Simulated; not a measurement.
# SnO2: W on a Sn site, part 3 of 4

What does W on a Sn site do to the electrons of SnO2 (Pnnm host)? The defect is relaxed in a supercell and its densities are compared with the perfect crystal's.

DFT PBE, scalar-relativistic, plane waves, PAW.

### Step 4. The neutral defect

input.yaml reads:

```yaml
crystal:
  lattice:
    - [-4.788004, -4.866582, 3.240898]
    - [-4.788004, 4.866582, 3.240898]
    - [-9.576008, 0.0, -6.481796]
  atoms:
    - { symbol: W, position: [0.7500105962, 0.2499903903, 0.7498235385], spin: 0.2 }
    - { symbol: Sn, position: [0.0008607047, 0.5025852535, 0.4989579382] }
    - { symbol: Sn, position: [0.250071972, 0.7502688539, 0.7498217258] }
    - { symbol: Sn, position: [0.2500833447, 0.7502587281, 0.2498103388] }
    - { symbol: Sn, position: [0.49932767, -0.0020718756, 0.0006120405] }
    - { symbol: Sn, position: [0.4996240583, 0.0001884713, 0.4994443187] }
    - { symbol: Sn, position: [0.7500788758, 0.2502682615, 0.2498061728] }
    - { symbol: Sn, position: [0.0005073111, 0.5003074203, 0.0001628918] }
    - { symbol: Sn, position: [0.0001908918, 0.0011318234, -0.0006361803] }
    - { symbol: Sn, position: [0.2499878083, 0.2503275498, 0.7497550451] }
    - { symbol: Sn, position: [0.4992504436, 0.4977430143, 0.0009090733] }
    - { symbol: Sn, position: [0.4999955281, 0.499350864, 0.5002814032] }
    - { symbol: Sn, position: [0.7500715213, 0.7502569399, 0.2497932542] }
    - { symbol: Sn, position: [0.7499862604, 0.7499688739, 0.7498866655] }
    - { symbol: Sn, position: [0.0009399717, 0.0026953464, 0.4986544583] }
    - { symbol: Sn, position: [0.2501105604, 0.250285428, 0.2497731156] }
    - { symbol: O, position: [0.7706090227, 0.0866088023, 0.9156298269], spin: 0.2 }
    - { symbol: O, position: [0.0070321636, 0.3254472856, 0.6786357908], spin: 0.2 }
    - { symbol: O, position: [0.2711397871, 0.5774200866, 0.9228080528] }
    - { symbol: O, position: [0.2700174114, 0.5813998978, 0.424017521] }
    - { symbol: O, position: [0.5196682804, 0.8272146713, 0.1745433839] }
    - { symbol: O, position: [0.520882317, 0.8286090975, 0.6743660433] }
    - { symbol: O, position: [0.7688160074, 0.0809140012, 0.4256967386] }
    - { symbol: O, position: [0.0188848486, 0.3301484155, 0.1743371824] }
    - { symbol: O, position: [0.8240771764, 0.0321572697, 0.6778760865], spin: 0.2 }
    - { symbol: O, position: [0.0797082674, 0.2698508173, 0.4242953919] }
    - { symbol: O, position: [0.3257813271, 0.5206550427, 0.6732691453] }
    - { symbol: O, position: [0.3292605208, 0.5191017776, 0.174238444] }
    - { symbol: O, position: [0.5806664946, 0.7642242631, 0.922518063] }
    - { symbol: O, position: [0.5816450881, 0.7679418212, 0.4257290515] }
    - { symbol: O, position: [0.8270993908, 0.0206874302, 0.1727982192] }
    - { symbol: O, position: [0.0826765343, 0.2692751663, 0.9245423926] }
    - { symbol: O, position: [0.6759650326, 0.4681157964, 0.8217632779], spin: 0.2 }
    - { symbol: O, position: [0.9193606891, 0.7362804288, 0.5771674507] }
    - { symbol: O, position: [0.1743465866, 0.9799588925, 0.8263206772] }
    - { symbol: O, position: [0.1709190531, 0.9814968518, 0.3253051798] }
    - { symbol: O, position: [0.4204760207, 0.2306166001, 0.075285471] }
    - { symbol: O, position: [0.4174725124, 0.2312159563, 0.5750581357] }
    - { symbol: O, position: [0.6730688989, 0.4798202763, 0.3268550939] }
    - { symbol: O, position: [0.9185178085, 0.7325565773, 0.0738674681] }
    - { symbol: O, position: [0.4929048908, 0.17500352, 0.8209299017], spin: 0.2 }
    - { symbol: O, position: [0.729615899, 0.413745687, 0.5840172895], spin: 0.2 }
    - { symbol: O, position: [0.9792735894, 0.6719202915, 0.8252261508] }
    - { symbol: O, position: [0.980451616, 0.6733763833, 0.3250532207] }
    - { symbol: O, position: [0.2301756646, 0.919150719, 0.0756183815] }
    - { symbol: O, position: [0.2289815152, 0.9231217967, 0.5768229015] }
    - { symbol: O, position: [0.4813115912, 0.1703161473, 0.325237686] }
    - { symbol: O, position: [0.7313656901, 0.4194955953, 0.0738845337] }
magnetization:
  spin_polarized: true
basis:
  ecutwfc: 420
  fft_grid_basis: typed
kpoints:
  mp_grid: { grid: [2, 2, 1] }
hamiltonian:
  xc: pbe
  pseudopotentials: { kind: paw }
scf:
  occupations: { method: gaussian, width: 0.05 }
output:
  forces: true
  stress: false
  eigenvalues: true
  bader: true
  write_density: true
  volumetric_format: npy
  populations: true
```

Started as:

```bash
$ dft run input.yaml --threads 4 --pin off --max-ram 10240MiB --backend cpu --events-out ev --progress --plain --runs-dir out
```

The program printed:

```text
Warning: RAYON_NUM_THREADS=4 ignored (pool sized by the plan → 4); use --threads N
Engine: dft, aarch64-unknown-linux-gnu
Pseudopotentials: kind: paw
Pseudopotential: W, paw, valence charge 14, recommended cutoff 420 eV (normal), W.paw
Pseudopotential: Sn, paw, valence charge 14, recommended cutoff 420 eV (normal), Sn.paw
Pseudopotential: O, paw, valence charge 6, recommended cutoff 420 eV (normal), O.paw
Functional definition: PBE
  parameter kappa = 0.804
  parameter beta = 0.06672455060314922
  exchange = pbe_x(kappa = kappa, mu = beta*pi^2/3)
  correlation = pbe_c(beta = beta)
Crystal: 48 atoms, lattice volume = 604.135 Å³
Basis set: ecut = 420 eV, 11813 PW (Γ), exchange–correlation on 108×108×160 points (8 copies of the dense FFT grid, shifted against one another)
Bands: 257, of which v1, the nominal top of the filled ones, is band 208 counted from 1 (207 counted from 0)
Symmetry: 1 space group operations
Space group: P1 (ITA 1), of the structure as read, at distance tolerance 8.5e-5 Å
Magnetic group: BNS 1.1 (UNI 1), of the structure as read, at distance tolerance 8.5e-5 Å
k-points: 4
Non-local potential: W, projectors of the file, l = 0: 3, l = 1: 2, l = 2: 2, l = 3: 1
Non-local potential: Sn, projectors of the file, l = 0: 2, l = 1: 2, l = 2: 2, l = 3: 2
Non-local potential: O, projectors of the file, l = 0: 2, l = 1: 2, l = 2: 1
PAW form: soft (Blöchl's): semilocal exchange-correlation on the pseudo side does not see the compensation charge
PAW one-centre angular grid: W, 590 points (default); XC on 64 Gauss nodes
PAW one-centre angular grid: Sn, 590 points (default); XC on 64 Gauss nodes
PAW one-centre angular grid: O, 110 points (default); XC on 64 Gauss nodes
Initial density: superposition of atomic densities (chi_scale 0.1, normalization cell, long waves kept (reshape's long-wave potential 0.33 eV rms))
Starting moments: Σ|m| = 1.4 μB on 7 of 48 sites
Initial wavefunctions: pseudopotential atomic-orbital guess
Functional: x = pbe(κ = 0.804, μ = 0.2195149727645171), c = pbe(β = 0.06672455060314922)
SCF iter   1: F=—  HF=-118905.060052 eV  |F-HF|=—  |Δ(HF+E_count)|=         —  Δρ=4.45e-2 (↑4.45e-2 ↓4.24e-2)  dr2=5.69e1  dr2_m=1.90e-1  M=0.068 μB ∫|m|=0.181 μB  β_m=0.30  ethr=3.10e-3  ⟨swp⟩=5.0  Hψ=7479  notcnv=0  defer=122
Mixer restart at iter 1: flushing history
preconditioner: auto → Kerker (q_TF=auto, 2.564 Å⁻¹)  [metal: Δε(μ)=0.021 eV  Ē_g=19.275 eV  σ=0.050 eV  W_gap=0.23  n_scr=170 (ndim 8)  ℏωp=30.5 eV  f_vac=0.000  D(μ)=11.87/eV (n_scr^D=74)]
spin=Collinear: Kerker preconditioning applied to the charge; magnetization (m = ρ↑ − ρ↓) channel mixes plain (no charge-response kernel on spin).
SCF iter   2: F=—  HF=-118901.732566 eV  |F-HF|=—  |Δ(HF+E_count)|=    3.33e0  Δρ=2.88e-2 (↑2.88e-2 ↓2.85e-2)  dr2=2.61e1  dr2_m=9.45e-2  M=0.227 μB ∫|m|=0.291 μB  β_m=0.54  ethr=3.10e-3  ⟨swp⟩=3.0  Hψ=3331  notcnv=0  defer=338
SCF iter   3: F=—  HF=-118904.209927 eV  |F-HF|=—  |Δ(HF+E_count)|=    2.48e0  Δρ=1.08e-2 (↑1.08e-2 ↓1.05e-2)  dr2=2.72e0  dr2_m=1.13e-1  M=0.978 μB ∫|m|=1.033 μB  β_m=0.69  ethr=3.10e-3  ⟨swp⟩=3.9  Hψ=3798  notcnv=0  defer=338
SCF iter   4: F=—  HF=-118905.067568 eV  |F-HF|=—  |Δ(HF+E_count)|=   8.58e-1  Δρ=4.15e-3 (↑3.14e-3 ↓4.15e-3)  dr2=5.19e-1  dr2_m=7.95e-3  M=0.779 μB ∫|m|=0.914 μB  β_m=0.75  ethr=6.54e-4  ⟨swp⟩=3.0  Hψ=3987  notcnv=0  defer=332
SCF iter   5: F=—  HF=-118905.147963 eV  |F-HF|=—  |Δ(HF+E_count)|=   8.04e-2  Δρ=2.79e-3 (↑1.56e-3 ↓2.79e-3)  dr2=2.54e-1  dr2_m=7.46e-3  M=0.601 μB ∫|m|=0.735 μB  β_m=0.88  ethr=1.25e-4  ⟨swp⟩=2.1  Hψ=3933  notcnv=0  defer=332
SCF iter   6: F=—  HF=-118905.140748 eV  |F-HF|=—  |Δ(HF+E_count)|=   7.22e-3  Δρ=1.77e-3 (↑1.77e-3 ↓1.77e-3)  dr2=1.38e-1  dr2_m=1.27e-4  M=0.519 μB ∫|m|=0.620 μB  β_m=0.78  ethr=6.11e-5  ⟨swp⟩=2.9  Hψ=3826  notcnv=0  defer=334
SCF iter   7: F=—  HF=-118905.127852 eV  |F-HF|=—  |Δ(HF+E_count)|=   1.29e-2  Δρ=7.89e-4 (↑6.25e-4 ↓7.89e-4)  dr2=5.98e-2  dr2_m=2.11e-4  M=0.520 μB ∫|m|=0.619 μB  β_m=0.89  ethr=3.32e-5  ⟨swp⟩=2.0  Hψ=2471  notcnv=0  defer=338
SCF iter   8: F=—  HF=-118905.130930 eV  |F-HF|=—  |Δ(HF+E_count)|=   3.08e-3  Δρ=4.40e-4 (↑4.33e-4 ↓4.40e-4)  dr2=3.98e-2  dr2_m=7.90e-6  M=0.545 μB ∫|m|=0.646 μB  β_m=0.95  ethr=1.44e-5  ⟨swp⟩=2.0  Hψ=3764  notcnv=0  defer=338
SCF iter   9: F=—  HF=-118905.123904 eV  |F-HF|=—  |Δ(HF+E_count)|=   7.03e-3  Δρ=6.08e-4 (↑4.36e-4 ↓6.08e-4)  dr2=1.38e-2  dr2_m=2.24e-4  M=0.528 μB ∫|m|=0.637 μB  β_m=0.93  ethr=9.57e-6  ⟨swp⟩=2.0  Hψ=3734  notcnv=0  defer=342
[... 1 line left out ...]
SCF iter  11: F=—  HF=-118905.123167 eV  |F-HF|=—  |Δ(HF+E_count)|=   4.34e-4  Δρ=2.24e-4 (↑2.03e-4 ↓2.24e-4)  dr2=1.59e-3  dr2_m=1.50e-5  M=0.508 μB ∫|m|=0.611 μB  β_m=0.87  ethr=8.97e-7  ⟨swp⟩=2.4  Hψ=3726  notcnv=0  defer=342
SCF iter  12: F=—  HF=-118905.123248 eV  |F-HF|=—  |Δ(HF+E_count)|=   8.10e-5  Δρ=7.49e-5 (↑6.82e-5 ↓7.49e-5)  dr2=2.75e-4  dr2_m=1.17e-6  M=0.508 μB ∫|m|=0.612 μB  β_m=0.93  ethr=3.81e-7  ⟨swp⟩=2.2  Hψ=3131  notcnv=0  defer=339
SCF iter  13: F=—  HF=-118905.123246 eV  |F-HF|=—  |Δ(HF+E_count)|=   1.73e-6  Δρ=4.82e-5 (↑4.67e-5 ↓4.82e-5)  dr2=8.10e-5  dr2_m=6.12e-7  M=0.508 μB ∫|m|=0.613 μB  β_m=0.97  ethr=6.60e-8  ⟨swp⟩=2.0  Hψ=3718  notcnv=0  defer=339
SCF iter  14: F=—  HF=-118905.123245 eV  |F-HF|=—  |Δ(HF+E_count)|=   4.70e-7  Δρ=2.75e-5 (↑2.75e-5 ↓2.75e-5)  dr2=3.30e-5  dr2_m=9.19e-8  M=0.508 μB ∫|m|=0.612 μB  β_m=0.93  ethr=1.95e-8  ⟨swp⟩=2.0  Hψ=2922  notcnv=0  defer=339
SCF iter  15: F=—  HF=-118905.123242 eV  |F-HF|=—  |Δ(HF+E_count)|=   3.43e-6  Δρ=1.49e-5 (↑1.46e-5 ↓1.49e-5)  dr2=7.81e-6  dr2_m=2.38e-8  M=0.508 μB ∫|m|=0.612 μB  β_m=0.90  ethr=7.94e-9  ⟨swp⟩=2.0  Hψ=2689  notcnv=0  defer=339
SCF iter  16: F=—  HF=-118905.123242 eV  |F-HF|=—  |Δ(HF+E_count)|=   3.37e-7  Δρ=7.95e-6 (↑7.76e-6 ↓7.95e-6)  dr2=3.00e-6  dr2_m=1.75e-8  M=0.508 μB ∫|m|=0.612 μB  β_m=0.91  ethr=1.88e-9  ⟨swp⟩=2.0  Hψ=2863  notcnv=0  defer=339
SCF iter  17: F=—  HF=-118905.123241 eV  |F-HF|=—  |Δ(HF+E_count)|=   2.43e-7  Δρ=5.18e-6 (↑5.04e-6 ↓5.18e-6)  dr2=9.16e-7  dr2_m=5.86e-10  M=0.508 μB ∫|m|=0.612 μB  β_m=0.84  ethr=7.22e-10  ⟨swp⟩=2.0  Hψ=3204  notcnv=0  defer=339
SCF iter  18: F=—  HF=-118905.123241 eV  |F-HF|=—  |Δ(HF+E_count)|=   5.42e-8  Δρ=2.90e-6 (↑2.90e-6 ↓2.90e-6)  dr2=2.91e-7  dr2_m=5.40e-10  M=0.508 μB ∫|m|=0.612 μB  β_m=0.76  ethr=2.20e-10  ⟨swp⟩=2.0  Hψ=2820  notcnv=0  defer=339
SCF iter  19: F=—  HF=-118905.123241 eV  |F-HF|=—  |Δ(HF+E_count)|=   3.13e-8  Δρ=1.79e-6 (↑1.38e-6 ↓1.79e-6)  dr2=1.09e-7  dr2_m=1.20e-9  M=0.508 μB ∫|m|=0.612 μB  β_m=0.88  ethr=6.99e-11  ⟨swp⟩=2.0  Hψ=2698  notcnv=0  defer=339
SCF iter  20: F=-118905.123241 eV  HF=-118905.123241 eV  |F-HF|=2.29e-8  |Δ(HF+E_count)|=  6.84e-10  Δρ=9.44e-7 (↑8.44e-7 ↓9.44e-7)  dr2=3.82e-8  dr2_m=1.35e-10  M=0.508 μB ∫|m|=0.612 μB  ethr=2.40e-11  ⟨swp⟩=13.6  Hψ=9812  notcnv=0
SCF 1 converged in 20 iterations: F = -118905.123241 eV  dr2 = 3.82e-8
SCF converged after 20 iterations
Magnetization: 0.5075 μB (208.2538 up, 207.7462 down)
Absolute magnetization: 0.6077 μB (∫|ρ↑−ρ↓|, with the PAW one-centre terms)
Spin contamination: 0.0196 ħ² per cell (⟨S²⟩ above its minimum at these occupations)
Per-site moments (μB) at R_I (Å): [(0.20194767485225204, 0.8161868017103128), (0.009708600661206993, 0.8614217754897726), (3.3205822995065345e-5, 0.8610698293280089), (-0.00010411700324616722, 0.8607321443297393), (0.00974057147531398, 0.8613878018612385), (-0.00010334199763052002, 0.8608630935962129), (-0.00032965411769171995, 0.8616479427466658), (-0.00010499472288108959, 0.860818381808835), (0.000980541562402504, 0.8619134411708189), (0.0011351515574790586, 0.8606786590861434), (3.7921534643094788e-6, 0.8555019953087928), (0.0009724980248598416, 0.8618447519717781), (3.3174719552187895e-6, 0.860826254094888), (0.00020150734506833683, 0.8510653724865762), (5.153970341299027e-6, 0.8555728666968692), (0.00039474591504251285, 0.8609417966067989), (-0.0032570201316462094, 0.823233916628355), (-0.0030005255174102245, 0.8226882073668322), (0.00032007682021666057, 0.8610698293280089), (0.0033944984455695315, 0.8607774529033049), (0.003866361904572962, 0.8608086919947239), (0.00011663998411240885, 0.858059169575093), (0.0004164566442794822, 0.8595933612520622), (0.00021265830540358386, 0.860818381808835), (-0.004499156958304386, 0.8161868017103128), (0.005843817594460906, 0.8555728666968692), (0.00029209598410766117, 0.8621012059319377), (0.0010581831996926878, 0.8596223774130576), (0.005351671042839839, 0.8510653724865762), (0.00028691595315770386, 0.8623430700977491), (0.0006253758631955369, 0.8619134411708189), (0.0008315938441443607, 0.8607348394908969), (-0.0044435177111751, 0.8169873258337537), (0.005345763333110108, 0.8510706742779134), (0.00028493550664328754, 0.8620909028133071), (0.0010559630505194994, 0.8595653885948115), (0.005848014268200794, 0.8555019953087928), (0.000831738663116076, 0.8606786590861434), (0.0006320796807151334, 0.8618447519717781), (0.00028637837476334167, 0.8623178116027513), (-0.0029785852605050127, 0.8224151274972427), (-0.003269631061439954, 0.823466082806513), (0.00011847625277455996, 0.8580356104354009), (0.003849287088575956, 0.860826254094888), (0.00341244428366747, 0.8607321443297393), (0.00031212307986594896, 0.8611391490398057), (0.00021222900390673784, 0.8608630935962129), (0.0004248051244118766, 0.859618599564953)]
Free energy (F): -118905.123241 eV
Harris-Foulkes:  -118905.123241 eV  (|F-HF|=2.29e-8)
Internal energy: -118905.111393 eV  (E = F + TS)
E sigma→0 (E₀):  -118905.117317 eV
Entropy (-TS):   -0.011848 eV (-0.247 meV/atom)
Fermi energy:    11.341006 eV
--- Per-component energies (eV) ---
  E_band       = -1381.027042
  E_kinetic    = 8880.293435
  E_local      = -23903.560283  (includes V_loc(G=0)·N_el)
  E_nonlocal   = 1095.400033
  E_hartree    = 12017.561802
  E_xc         = -8316.080045
  E_vxc        = -4641.244287  (∫ρ·V_xc dr)
  E_paw        = -75828.887739  (= ΣΔE_a)
  E_vpaw       = -6847.112767  (= ΣTr[D̂ρ^β])
  E_aug_tail   = 0.078444  (compensation charges beyond the density's cutoff)
  E_ewald      = -32849.917041
  E_smearing   = -0.011848  (= −TS)
  E_closure    = 0.000000  (closes the sum)
  Σ components = -118905.123241   (vs F -118905.123241, Δ=0.00e0)
--- Forces (eV/Å), atoms counted from 1 ---
  atom   1  W      0.00174230     0.00021016     0.02851872
  atom   2  Sn    -0.00378848    -0.00005902     0.01729709
  atom   3  Sn    -0.00079557     0.00301336     0.00247500
  atom   4  Sn    -0.00012937     0.00089891     0.00273275
  atom   5  Sn     0.00395003     0.00596848    -0.03239768
  atom   6  Sn    -0.00061448    -0.00049627     0.00570860
  atom   7  Sn    -0.00054000    -0.00185791    -0.00114208
  atom   8  Sn     0.00181070    -0.00340194    -0.00271462
  atom   9  Sn    -0.01075077    -0.00427363    -0.00235948
  atom  10  Sn     0.00112069     0.00094633    -0.00608630
  atom  11  Sn     0.00897281    -0.00668103     0.00598787
  atom  12  Sn     0.00382902    -0.00014880     0.00720685
  atom  13  Sn    -0.00040524     0.00288888    -0.00129056
  atom  14  Sn    -0.00107880     0.00242256     0.01775171
  atom  15  Sn    -0.00937880     0.00842696    -0.01491529
  atom  16  Sn    -0.00071856     0.00041832    -0.00363157
  atom  17  O      0.01508695     0.00906653     0.02612724
  atom  18  O     -0.00268293     0.00169257    -0.02352500
  atom  19  O     -0.00121860    -0.00326910     0.00271479
  atom  20  O      0.00170271     0.00568488     0.00495328
  atom  21  O     -0.00478396    -0.00601384    -0.00982744
  atom  22  O     -0.00680901    -0.01057546    -0.01216288
  atom  23  O      0.00603551     0.00716810     0.00245574
  atom  24  O      0.00783493     0.00807893     0.00503665
  atom  25  O     -0.00436405     0.00099139    -0.00918088
  atom  26  O      0.00753239    -0.00909209    -0.00482307
  atom  27  O      0.00237876    -0.00233512    -0.00346924
  atom  28  O      0.00199306     0.00036407    -0.00613777
  atom  29  O      0.00694343    -0.00265431     0.01666682
  atom  30  O      0.00044617     0.00146840    -0.00111460
  atom  31  O      0.00446081    -0.00284944     0.00365827
  atom  32  O      0.00362298     0.00104897    -0.00372689
  atom  33  O     -0.00233508     0.00421997     0.00589333
  atom  34  O      0.00264124    -0.00927390    -0.01190779
  atom  35  O      0.00229244    -0.00179034    -0.00116779
  atom  36  O     -0.00043271    -0.00474645     0.00017700
  atom  37  O     -0.01092563     0.01304651     0.00719110
  atom  38  O     -0.00448135     0.00280330     0.00564648
  atom  39  O      0.00099950    -0.00067878     0.00034886
  atom  40  O     -0.00136354    -0.00032998    -0.00082923
  atom  41  O     -0.01242641    -0.01592983     0.02058695
  atom  42  O     -0.00310668     0.00365745    -0.03177353
  atom  43  O      0.00713917     0.00989018     0.00369279
  atom  44  O      0.00040670    -0.00108529     0.00783142
  atom  45  O      0.00451390    -0.00141914    -0.00692027
  atom  46  O      0.00312774     0.00392960    -0.00216696
  atom  47  O     -0.00884986    -0.00489136    -0.00516857
  atom  48  O     -0.00860418    -0.00445160    -0.00222012
  max |Σ_I F_I| component: 3.05e-7 eV/Å
--- Band table (eV; the first three rows and the last of 8) ---
[... 4 lines left out ...]
--- Löwdin populations: 48 sites ---
  site symbol       q [e]    m [muB]
     0      W     12.3375     0.4169
     1     Sn     12.3711     0.0323
     2     Sn     12.3007     0.0000
     3     Sn     12.2964    -0.0001
     4     Sn     12.3710     0.0324
     5     Sn     12.3000    -0.0004
     6     Sn     12.3005    -0.0010
     7     Sn     12.3000    -0.0004
     8     Sn     12.3112     0.0025
     9     Sn     12.3288     0.0028
    10     Sn     12.3031    -0.0001
    11     Sn     12.3113     0.0025
    12     Sn     12.2986    -0.0002
    13     Sn     12.3047     0.0002
    14     Sn     12.3031    -0.0001
    15     Sn     12.2968     0.0013
    16      O      6.7134    -0.0051
    17      O      6.7140    -0.0048
    18      O      6.7944     0.0004
    19      O      6.7963     0.0032
    20      O      6.7944     0.0037
    21      O      6.7954     0.0001
    22      O      6.7954     0.0004
    23      O      6.7951     0.0002
    24      O      6.7277    -0.0057
    25      O      6.7948     0.0060
    26      O      6.7944     0.0003
    27      O      6.7979     0.0011
    28      O      6.7888     0.0053
    29      O      6.7954     0.0004
    30      O      6.7938     0.0007
    31      O      6.7925     0.0009
    32      O      6.7288    -0.0056
    33      O      6.7887     0.0053
    34      O      6.7944     0.0003
    35      O      6.7979     0.0011
    36      O      6.7948     0.0060
    37      O      6.7925     0.0009
    38      O      6.7938     0.0007
    39      O      6.7954     0.0004
    40      O      6.7137    -0.0048
    41      O      6.7137    -0.0051
    42      O      6.7954     0.0001
    43      O      6.7943     0.0037
    44      O      6.7964     0.0033
    45      O      6.7944     0.0003
    46      O      6.7951     0.0002
    47      O      6.7955     0.0004
  spilling = 0.004800 (of n_electrons = 416.000000)
--- Bader charges: 48 sites ---
  site symbol  charge [e]  shift [e]    m [muB]
     0      W      2.6671     0.0020     0.3722
     1     Sn      2.3655     0.0114     0.0236
     2     Sn      2.4483     0.0134     0.0001
     3     Sn      2.4521     0.0136    -0.0003
     4     Sn      2.3656     0.0114     0.0237
     5     Sn      2.4472     0.0132    -0.0003
     6     Sn      2.4457     0.0131    -0.0008
     7     Sn      2.4471     0.0132    -0.0003
     8     Sn      2.4333     0.0129     0.0023
     9     Sn      2.4102     0.0122     0.0029
    10     Sn      2.4419     0.0130     0.0000
    11     Sn      2.4331     0.0129     0.0023
    12     Sn      2.4495     0.0134     0.0000
    13     Sn      2.4395     0.0127     0.0005
    14     Sn      2.4419     0.0130     0.0000
    15     Sn      2.4503     0.0135     0.0010
    16      O     -1.1792     0.0035     0.0087
    17      O     -1.1796     0.0035     0.0089
    18      O     -1.2316     0.0067     0.0003
    19      O     -1.2352     0.0068     0.0036
    20      O     -1.2333     0.0068     0.0040
    21      O     -1.2314     0.0066     0.0001
    22      O     -1.2324     0.0066     0.0003
    23      O     -1.2336     0.0068     0.0002
    24      O     -1.1998     0.0031    -0.0020
    25      O     -1.2315     0.0067     0.0064
    26      O     -1.2294     0.0067     0.0007
    27      O     -1.2372     0.0069     0.0011
    28      O     -1.2227     0.0066     0.0058
    29      O     -1.2332     0.0067     0.0004
    30      O     -1.2315     0.0067     0.0006
    31      O     -1.2271     0.0067     0.0012
    32      O     -1.2006     0.0031    -0.0019
    33      O     -1.2226     0.0066     0.0058
    34      O     -1.2294     0.0067     0.0007
    35      O     -1.2372     0.0069     0.0011
    36      O     -1.2315     0.0067     0.0065
    37      O     -1.2272     0.0067     0.0012
    38      O     -1.2315     0.0067     0.0007
    39      O     -1.2332     0.0067     0.0004
    40      O     -1.1794     0.0035     0.0089
    41      O     -1.1792     0.0035     0.0086
    42      O     -1.2315     0.0066     0.0001
    43      O     -1.2333     0.0068     0.0040
    44      O     -1.2352     0.0068     0.0036
    45      O     -1.2316     0.0067     0.0003
    46      O     -1.2336     0.0068     0.0002
    47      O     -1.2325     0.0066     0.0003
  estimated error of the sums over rays = 5.9e-4 e
```

Wall time 2.6 min (4 threads of Arm Neoverse V2, shared host); peak memory 3.2 GiB.

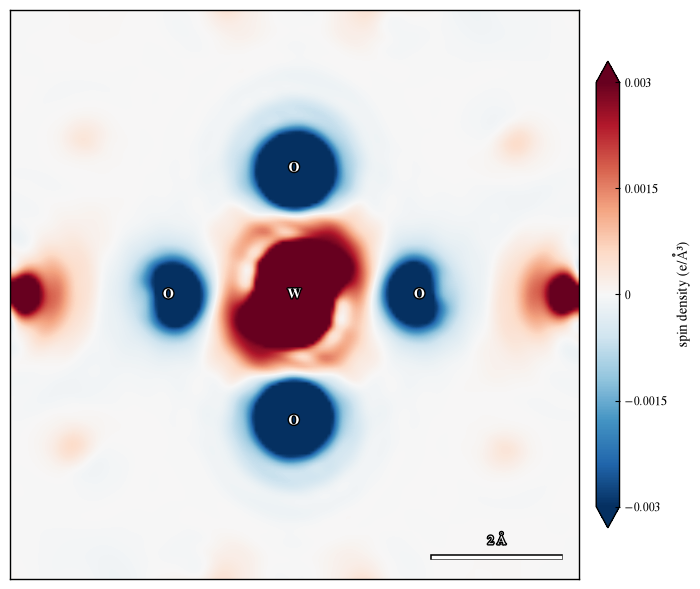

Spin density (up less down): a map on a plane through the defect site (centre) and two of its neighbours.

What does the spin density show?

The supercell carries 0.5 μB.
The unpaired spin is localised: about 80 % lies on the atoms within 3.2 Å of the site, which are 15 % of all atoms; mostly on the W atom at the site (60 %).

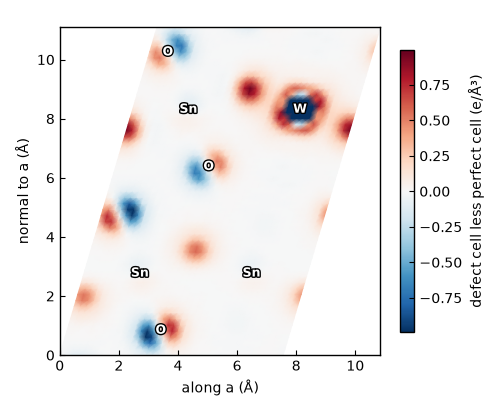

Density of the defect cell less that of the perfect one in a lattice plane of the grid's cell (edges 7.56 and 11.56 Å, at 0.250 of the third edge), which holds W and Sn and O; moved atoms show as pairs of gain and loss.

[end of part 3 of 4]
